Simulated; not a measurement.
Single-point calculation of C2H2OSi

C2H2OSi, computed with RKS r2SCAN-D4/def2-TZVPP.

The geometry comes from this level: PBE0-D4/def2-TZVP.

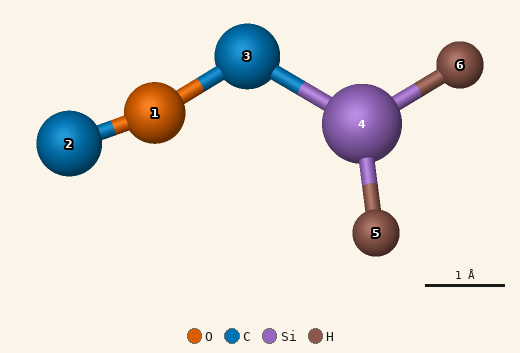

The structure as given in the input (ball-and-stick view, seen at a tilt; atoms are numbered from 1 in the order of the input). Bond lengths as drawn: C–O 1.16 to 1.40 Å, C–Si 1.72 Å and H–Si 1.47 to 1.49 Å.

Input
```yaml
crystal:
  periodic: [false, false, false]
  atoms:
    - {symbol: O, position_ang: [0.896186, -1.284793, 0.170973]}
    - {symbol: C, position_ang: [1.650137, -2.088298, -0.187706]}
    - {symbol: C, position_ang: [-0.005992, -0.466179, 0.859355]}
    - {symbol: Si, position_ang: [-0.626182, 0.859656, -0.050674]}
    - {symbol: H, position_ang: [-0.337500, 1.252419, -1.457657]}
    - {symbol: H, position_ang: [-1.576660, 1.727194, 0.665709]}
basis:
  gaussian: {orbitals: def2-TZVPP}
hamiltonian: {xc: r2scan, dispersion: d4}
```

Launch command:
```bash
dft run in.yaml --threads 2 --pin off --events-out ev --progress --plain --max-ram 4352MiB
```

Output
```
Functional definition: r2SCAN
  name "r2SCAN"
  cite "Furness, Kaplan, Ning, Perdew & Sun, J. Phys. Chem. Lett. 11, 8208 (2020) doi:10.1021/acs.jpclett.0c02405"
  cite "Furness, Kaplan, Ning, Perdew & Sun, J. Phys. Chem. Lett. 11, 9248 (2020) doi:10.1021/acs.jpclett.0c03077"
  parent r2scan
  parameter k0 = 0.174
  parameter k1 = 0.065
  parameter a1 = 4.9479
  exchange = r2scan_x(k0 = k0, k1 = k1, a1 = a1)
  correlation = r2scan_c
917 factors; their error is unknown
mean field evaluation 1: about -12016.4540 eV, gradient 5.2e1 eV
mean field evaluation 2: about -11968.6656 eV, gradient 1.2e2 eV
mean field evaluation 4: about -12020.5553 eV, gradient 2.6e1 eV
mean field evaluation 8: about -12023.0790 eV, gradient 2.6e-1 eV
mean field evaluation 16: about -12023.0637 eV, gradient 1.1e-4 eV
mean field -12023.06365599 eV, -441.8394398323 hartree, gradient 4.1e-5 eV, S^2 0.000000; 0 other end points of the search recorded, 0 dependent functions left out
reference -12023.06366756 eV, -441.8394402577 hartree; 18, 18 occupied and 145, 145 virtual orbitals, 917 factors
Total energy: -12023.09196206 eV, -441.8404800614 hartree
```

Results in brief

```json
{"quantity": "outcome", "value": "converged"}
{"quantity": "total energy", "value": "−12023.0920 eV"}
{"quantity": "mean-field energy", "value": "−12023.0637 eV"}
{"quantity": "dispersion energy", "value": "−0.0283 eV"}
{"quantity": "SCF solution under orbital rotations", "value": "stable"}
{"quantity": "hardware", "value": "2 threads of Arm Neoverse V1, 95 GiB of memory available, shared host"}
{"quantity": "wall time", "value": "3.6 s (CPU time 6.7 s)"}
{"quantity": "peak memory", "value": "0.17 GiB"}
```
